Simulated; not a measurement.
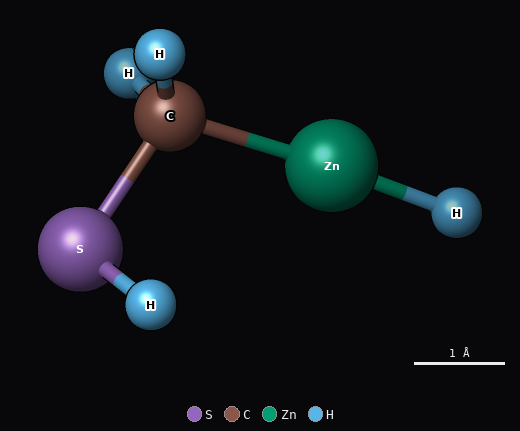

Figure 1. The input geometry (ball-and-stick view, seen at a tilt). Sticks mark near contacts. Bond lengths as drawn: C–H 1.09 Å, C–S 1.82 Å, C–Zn 1.95 Å, H–S 1.34 Å and H–Zn 1.54 Å.

CH4SZn: molecular dynamics (part 1 of 2)

CH4SZn, SMILES S[CH2][ZnH], computed with RKS BLYP/def2-SVP.

The geometry comes from this level: PBE0-D4/def2-TZVP. Figures and captions count atoms from 1; the log counts them from 0 in places.

### Input file
```yaml
crystal:
  periodic: [false, false, false]
  atoms:
    - {symbol: S, position_ang: [-1.547159, 0.658456, -0.429627]}
    - {symbol: C, position_ang: [-0.126721, 0.308531, 0.655816]}
    - {symbol: Zn, position_ang: [1.295944, -0.457899, -0.434545]}
    - {symbol: H, position_ang: [-1.668036, -0.546190, -1.010473]}
    - {symbol: H, position_ang: [-0.443132, -0.267929, 1.525569]}
    - {symbol: H, position_ang: [0.187345, 1.291754, 1.015988]}
    - {symbol: H, position_ang: [2.362959, -1.054724, -1.368428]}
basis:
  gaussian: {orbitals: def2-SVP}
hamiltonian: {xc: {name: BLYP}}
md: {timestep: 0.5 fs, n_steps: 30, ensemble: nvt_nose_hoover, temperature: 1000, initial_velocities: maxwell_boltzmann, seed: 887}
```

Run on 2 threads of Arm Neoverse V1, 23 GiB of memory available, shared host.

Launch command:
```bash
dft run in.yaml --threads 2 --pin off --events-out ev --progress --plain --max-ram 4352MiB
```

### Output
```
Functional definition: BLYP
  name "BLYP"
  cite "Becke, Phys. Rev. A 38, 3098 (1988) doi:10.1103/PhysRevA.38.3098"
  cite "Lee, Yang & Parr, Phys. Rev. B 37, 785 (1988) doi:10.1103/PhysRevB.37.785"
  parameter beta = 0.0042
  parameter a = 0.04918
  parameter b = 0.132
  parameter c = 0.2533
  parameter d = 0.349
  exchange = b88_x(beta = beta)
  correlation = lyp_c(a = a, b = b, c = c, d = d)
953 factors; their error is unknown
mean field evaluation 1: about -60336.5375 eV, gradient 7.2e1 eV
mean field evaluation 2: about -60312.6012 eV, gradient 1.2e2 eV
mean field evaluation 4: about -60346.4522 eV, gradient 9.2e0 eV
mean field evaluation 8: about -60346.6270 eV, gradient 1.7e-1 eV
mean field evaluation 16: about -60346.5772 eV, gradient 5.9e-5 eV
mean field -60346.57721267 eV, -2217.6958081864 hartree, gradient 5.9e-5 eV, S^2 0.000000; 0 other end points of the search recorded, 0 dependent functions left out
the calculation of the forces begins
reference -60346.57752681 eV, -2217.6958197309 hartree; 28, 28 occupied and 55, 55 virtual orbitals, 953 factors
md step     0: t =     0.00 fs  T =  1000.0 K  F+E_penalty+E_count = -60346.57721267 eV  E_kin = 0.646300 eV  conserved = -60345.93091267 eV  (26 SCF iters)
these checks for a lower state are left out or cut short: starts, cluster_reference, orbital_swaps, neighbouring_geometries, increment
953 factors; their error is unknown
mean field -60346.53453897 eV, -2217.6942399569 hartree, gradient 1.0e-5 eV, S^2 0.000000; 0 other end points of the search recorded, 0 dependent functions left out
the calculation of the forces begins
reference -60346.53485306 eV, -2217.6942514995 hartree; 28, 28 occupied and 55, 55 virtual orbitals, 953 factors
md step     1: t =     0.50 fs  T =   934.6 K  F+E_penalty+E_count = -60346.53453897 eV  E_kin = 0.604022 eV  conserved = -60345.93051771 eV  (30 SCF iters)
[... from here on the SCF iterations and repeated set-up lines of each step are left out, up to the last step ...]
md step     2: t =     1.00 fs  T =   816.1 K  F+E_penalty+E_count = -60346.45630455 eV  E_kin = 0.527478 eV  conserved = -60345.92882929 eV  (29 SCF iters)
md step     3: t =     1.50 fs  T =   687.1 K  F+E_penalty+E_count = -60346.37050248 eV  E_kin = 0.444086 eV  conserved = -60345.92642484 eV  (29 SCF iters)
md step     4: t =     2.00 fs  T =   603.0 K  F+E_penalty+E_count = -60346.31445214 eV  E_kin = 0.389687 eV  conserved = -60345.92478570 eV  (29 SCF iters)
md step     5: t =     2.50 fs  T =   600.1 K  F+E_penalty+E_count = -60346.31292465 eV  E_kin = 0.387845 eV  conserved = -60345.92511865 eV  (31 SCF iters)
md step     6: t =     3.00 fs  T =   671.5 K  F+E_penalty+E_count = -60346.36098168 eV  E_kin = 0.433968 eV  conserved = -60345.92708060 eV  (30 SCF iters)
md step     7: t =     3.50 fs  T =   773.1 K  F+E_penalty+E_count = -60346.42873172 eV  E_kin = 0.499646 eV  conserved = -60345.92919206 eV  (30 SCF iters)
md step     8: t =     4.00 fs  T =   854.7 K  F+E_penalty+E_count = -60346.48253234 eV  E_kin = 0.552372 eV  conserved = -60345.93031682 eV  (28 SCF iters)
md step     9: t =     4.50 fs  T =   885.5 K  F+E_penalty+E_count = -60346.50236638 eV  E_kin = 0.572272 eV  conserved = -60345.93030893 eV  (29 SCF iters)
md step    10: t =     5.00 fs  T =   860.3 K  F+E_penalty+E_count = -60346.48531891 eV  E_kin = 0.555986 eV  conserved = -60345.92960913 eV  (29 SCF iters)
md step    11: t =     5.50 fs  T =   791.4 K  F+E_penalty+E_count = -60346.43986321 eV  E_kin = 0.511506 eV  conserved = -60345.92869465 eV  (30 SCF iters)
md step    12: t =     6.00 fs  T =   698.4 K  F+E_penalty+E_count = -60346.37880921 eV  E_kin = 0.451356 eV  conserved = -60345.92785163 eV  (27 SCF iters)
md step    13: t =     6.50 fs  T =   600.3 K  F+E_penalty+E_count = -60346.31469260 eV  E_kin = 0.387964 eV  conserved = -60345.92718701 eV  (31 SCF iters)
md step    14: t =     7.00 fs  T =   513.1 K  F+E_penalty+E_count = -60346.25778659 eV  E_kin = 0.331594 eV  conserved = -60345.92670927 eV  (29 SCF iters)
md step    15: t =     7.50 fs  T =   448.5 K  F+E_penalty+E_count = -60346.21568251 eV  E_kin = 0.289861 eV  conserved = -60345.92639575 eV  (30 SCF iters)
md step    16: t =     8.00 fs  T =   414.4 K  F+E_penalty+E_count = -60346.19344421 eV  E_kin = 0.267845 eV  conserved = -60345.92623330 eV  (30 SCF iters)
md step    17: t =     8.50 fs  T =   414.9 K  F+E_penalty+E_count = -60346.19369736 eV  E_kin = 0.268158 eV  conserved = -60345.92623783 eV  (28 SCF iters)
md step    18: t =     9.00 fs  T =   449.7 K  F+E_penalty+E_count = -60346.21634107 eV  E_kin = 0.290658 eV  conserved = -60345.92645787 eV  (30 SCF iters)
md step    19: t =     9.50 fs  T =   513.3 K  F+E_penalty+E_count = -60346.25784827 eV  E_kin = 0.331760 eV  conserved = -60345.92695654 eV  (29 SCF iters)
md step    20: t =    10.00 fs  T =   593.6 K  F+E_penalty+E_count = -60346.31043310 eV  E_kin = 0.383645 eV  conserved = -60345.92777208 eV  (29 SCF iters)
md step    21: t =    10.50 fs  T =   671.5 K  F+E_penalty+E_count = -60346.36171473 eV  E_kin = 0.433989 eV  conserved = -60345.92885081 eV  (30 SCF iters)
md step    22: t =    11.00 fs  T =   722.9 K  F+E_penalty+E_count = -60346.39589612 eV  E_kin = 0.467224 eV  conserved = -60345.92995999 eV  (31 SCF iters)
md step    23: t =    11.50 fs  T =   724.9 K  F+E_penalty+E_count = -60346.39769015 eV  E_kin = 0.468529 eV  conserved = -60345.93062510 eV  (30 SCF iters)
md step    24: t =    12.00 fs  T =   666.9 K  F+E_penalty+E_count = -60346.35960447 eV  E_kin = 0.430993 eV  conserved = -60345.93025008 eV  (30 SCF iters)
md step    25: t =    12.50 fs  T =   562.6 K  F+E_penalty+E_count = -60346.29038571 eV  E_kin = 0.363609 eV  conserved = -60345.92857673 eV  (30 SCF iters)
md step    26: t =    13.00 fs  T =   453.8 K  F+E_penalty+E_count = -60346.21764392 eV  E_kin = 0.293282 eV  conserved = -60345.92630301 eV  (30 SCF iters)
md step    27: t =    13.50 fs  T =   392.4 K  F+E_penalty+E_count = -60346.17650861 eV  E_kin = 0.253611 eV  conserved = -60345.92496324 eV  (28 SCF iters)
md step    28: t =    14.00 fs  T =   408.3 K  F+E_penalty+E_count = -60346.18723867 eV  E_kin = 0.263856 eV  conserved = -60345.92557464 eV  (30 SCF iters)
md step    29: t =    14.50 fs  T =   488.4 K  F+E_penalty+E_count = -60346.24082337 eV  E_kin = 0.315634 eV  conserved = -60345.92753095 eV  (29 SCF iters)
these checks for a lower state are left out or cut short: starts, cluster_reference, orbital_swaps, neighbouring_geometries, increment
953 factors; their error is unknown
mean field -60346.30738497 eV, -2217.6858922013 hartree, gradient 1.0e-5 eV, S^2 0.000000; 0 other end points of the search recorded, 0 dependent functions left out
the calculation of the forces begins
reference -60346.30770312 eV, -2217.6859038933 hartree; 28, 28 occupied and 55, 55 virtual orbitals, 953 factors
953 factors; their error is unknown
mean field evaluation 256: about -60346.3576 eV, gradient 1.5e-1 eV
mean field -60346.30738497 eV, -2217.6858922013 hartree, gradient 1.0e-5 eV, S^2 0.000000; 1 other end points of the search recorded, 0 dependent functions left out
the calculation of the forces begins
reference -60346.30770312 eV, -2217.6859038933 hartree; 28, 28 occupied and 55, 55 virtual orbitals, 953 factors
md step    30: t =    15.00 fs  T =   588.8 K  F+E_penalty+E_count = -60346.30738497 eV  E_kin = 0.380566 eV  conserved = -60345.92934898 eV  (27 SCF iters)
```

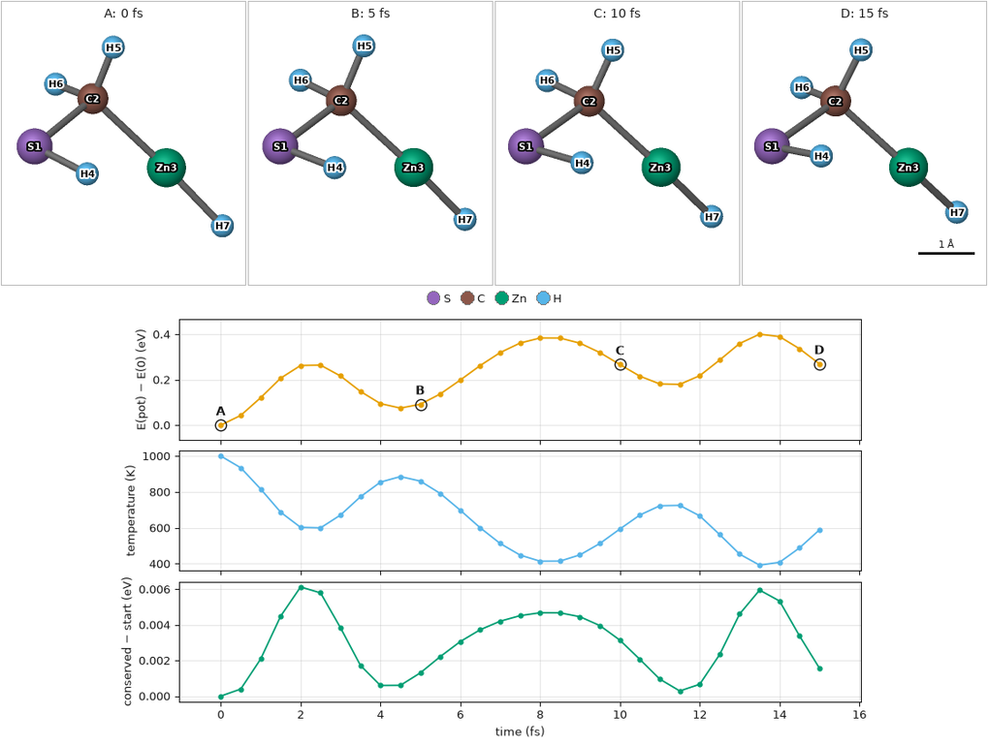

Figure 2. Frames of the molecular dynamics (ball-and-stick, seen at a tilt) above the curves, on which the letters mark them. The trajectory kept here has 31 frames over 15 fs. The temperature starts at 1000 K, ranges from 392 to 1000 K and averages 532 K over the second half. The potential energy ends 0.270 eV above its first value. The conserved quantity stays within 0.0061 eV. After an unweighted best fit of the last frame on the first, the root-mean-square displacement is 0.27 Å, and H4 has moved furthest (0.45 Å).

```
Total energy: -60346.30770312 eV, -2217.6859038933 hartree
Atom 0 at    -1.619729     0.693123    -0.432380 Å, force     0.591650     1.349838     0.572658 eV/Å
Atom 1 at    -0.080059     0.293628     0.611308 Å, force    -1.980626    -2.543228    -0.269086 eV/Å
Atom 2 at     1.318279    -0.475595    -0.432869 Å, force     1.621551     0.145854    -0.435961 eV/Å
Atom 3 at    -1.946653    -0.546256    -0.714114 Å, force    -0.317527    -1.344837    -0.309255 eV/Å
Atom 4 at    -0.371820    -0.373835     1.481118 Å, force     0.088787     0.726537    -0.402063 eV/Å
Atom 5 at     0.265949     1.223759     0.952456 Å, force     0.613086     1.921480     0.873434 eV/Å
Atom 6 at     2.795103    -0.657975    -1.047617 Å, force    -0.616921    -0.255645    -0.029728 eV/Å
Dipole moment:     0.030258    -0.276233     0.102080 e Å
```

### Trajectory as extended XYZ (Å, eV, eV/Å), 31 frames, from step=0 to step=30
```
7
Properties=species:S:1:pos:R:3:forces:R:3 step=0 time_fs=0.0 energy=-60346.57721 temperature=1000.0
S    -1.5472    0.6585   -0.4296   -0.6355   0.7448  -0.2642
C    -0.1267    0.3085    0.6558    0.3651  -0.2214  -0.1436
Zn    1.2959   -0.4579   -0.4345    0.1905  -0.0784  -0.0016
H    -1.6680   -0.5462   -1.0105   -0.0632  -0.5370  -0.2217
H    -0.4431   -0.2679    1.5256   -0.1115  -0.3358   0.5148
H     0.1873    1.2918    1.0160    0.1701   0.4723   0.2119
H     2.3630   -1.0547   -1.3684    0.0845  -0.0445  -0.0956
7
Properties=species:S:1:pos:R:3:forces:R:3 step=1 time_fs=0.5 energy=-60346.53454 temperature=934.6
S    -1.5492    0.6595   -0.4297   -0.5758   0.9804  -0.1063
C    -0.1232    0.3097    0.6524   -0.1083  -1.3922  -0.2794
Zn    1.2963   -0.4586   -0.4344    0.1580  -0.0057   0.0577
H    -1.6735   -0.5396   -0.9948   -0.1032  -0.8081  -0.3525
H    -0.4338   -0.2697    1.5321   -0.0830  -0.2513   0.2803
H     0.1722    1.2630    1.0111    0.5487   1.5878   0.5789
H     2.3765   -1.0329   -1.3500    0.1637  -0.1109  -0.1786
7
Properties=species:S:1:pos:R:3:forces:R:3 step=2 time_fs=1.0 energy=-60346.45630 temperature=816.1
S    -1.5514    0.6606   -0.4298   -0.5154   1.1744   0.0294
C    -0.1196    0.3106    0.6489   -0.5748  -2.5949  -0.4381
Zn    1.2966   -0.4593   -0.4343    0.1317   0.0627   0.1101
H    -1.6793   -0.5350   -0.9799   -0.1412  -1.0378  -0.4590
H    -0.4246   -0.2722    1.5392   -0.0529  -0.1573   0.0369
H     0.1583    1.2381    1.0076    0.9142   2.7243   0.9748
H     2.3904   -1.0114   -1.3321    0.2385  -0.1714  -0.2541
7
Properties=species:S:1:pos:R:3:forces:R:3 step=3 time_fs=1.5 energy=-60346.37050 temperature=687.1
S    -1.5535    0.6618   -0.4299   -0.4586   1.3009   0.1314
C    -0.1162    0.3110    0.6453   -0.9596  -3.5929  -0.5538
Zn    1.2970   -0.4600   -0.4342    0.1166   0.1243   0.1518
H    -1.6854   -0.5329   -0.9662   -0.1743  -1.2001  -0.5310
H    -0.4156   -0.2749    1.5465   -0.0274  -0.0648  -0.1951
H     0.1467    1.2197    1.0064    1.1988   3.6565   1.3155
H     2.4049   -0.9903   -1.3148    0.3045  -0.2238  -0.3188
7
Properties=species:S:1:pos:R:3:forces:R:3 step=4 time_fs=2.0 energy=-60346.31445 temperature=603.0
S    -1.5558    0.6631   -0.4299   -0.4096   1.3387   0.1917
C    -0.1130    0.3106    0.6416   -1.1932  -4.1282  -0.5352
Zn    1.2973   -0.4606   -0.4340    0.1176   0.1762   0.1790
H    -1.6919   -0.5337   -0.9537   -0.1998  -1.2740  -0.5618
H    -0.4067   -0.2779    1.5532   -0.0108   0.0182  -0.4001
H     0.1379    1.2100    1.0084    1.3382   4.1356   1.4964
H     2.4202   -0.9697   -1.2982    0.3576  -0.2665  -0.3700
7
Properties=species:S:1:pos:R:3:forces:R:3 step=5 time_fs=2.5 energy=-60346.31292 temperature=600.1
S    -1.5580    0.6645   -0.4300   -0.3713   1.2772   0.2079
C    -0.1100    0.3094    0.6378   -1.2467  -4.0476  -0.3165
Zn    1.2977   -0.4613   -0.4339    0.1393   0.2166   0.1887
H    -1.6989   -0.5374   -0.9426   -0.2157  -1.2487  -0.5496
H    -0.3977   -0.2808    1.5591   -0.0051   0.0871  -0.5686
H     0.1323    1.2103    1.0139    1.3059   4.0138   1.4436
H     2.4363   -0.9498   -1.2825    0.3937  -0.2984  -0.4055
7
Properties=species:S:1:pos:R:3:forces:R:3 step=6 time_fs=3.0 energy=-60346.36098 temperature=671.5
S    -1.5603    0.6659   -0.4301   -0.3447   1.1191   0.1843
C    -0.1073    0.3075    0.6339   -1.1483  -3.3943   0.0942
Zn    1.2980   -0.4620   -0.4338    0.1847   0.2448   0.1795
H    -1.7064   -0.5442   -0.9328   -0.2207  -1.1262  -0.4984
H    -0.3888   -0.2835    1.5635   -0.0108   0.1397  -0.6953
H     0.1298    1.2201    1.0229    1.1301   3.3361   1.1599
H     2.4533   -0.9305   -1.2677    0.4096  -0.3192  -0.4242
7
Properties=species:S:1:pos:R:3:forces:R:3 step=7 time_fs=3.5 energy=-60346.42873 temperature=773.1
S    -1.5625    0.6675   -0.4301   -0.3281   0.8795   0.1304
C    -0.1047    0.3048    0.6301   -0.9641  -2.3770   0.6166
Zn    1.2984   -0.4626   -0.4336    0.2551   0.2614   0.1516
H    -1.7144   -0.5537   -0.9241   -0.2148  -0.9208  -0.4165
H    -0.3799   -0.2858    1.5663   -0.0272   0.1756  -0.7784
H     0.1301    1.2379    1.0347    0.8759   2.3107   0.7224
H     2.4713   -0.9121   -1.2540    0.4033  -0.3295  -0.4260
7
Properties=species:S:1:pos:R:3:forces:R:3 step=8 time_fs=4.0 energy=-60346.48253 temperature=854.7
S    -1.5649    0.6691   -0.4301   -0.3187   0.5823   0.0587
C    -0.1024    0.3016    0.6263   -0.7615  -1.2468   1.1440
Zn    1.2988   -0.4633   -0.4334    0.3497   0.2683   0.1065
H    -1.7229   -0.5654   -0.9165   -0.1990  -0.6555  -0.3151
H    -0.3711   -0.2878    1.5673   -0.0536   0.1945  -0.8171
H     0.1324    1.2613    1.0482    0.6090   1.1878   0.2350
H     2.4903   -0.8944   -1.2413    0.3742  -0.3305  -0.4119
```

Run time: the run behind this (7 atoms in its input) took 49 s (wall time) on 2 threads of Arm Neoverse V1. The machine was shared, so the time is rough. The program was a development build.
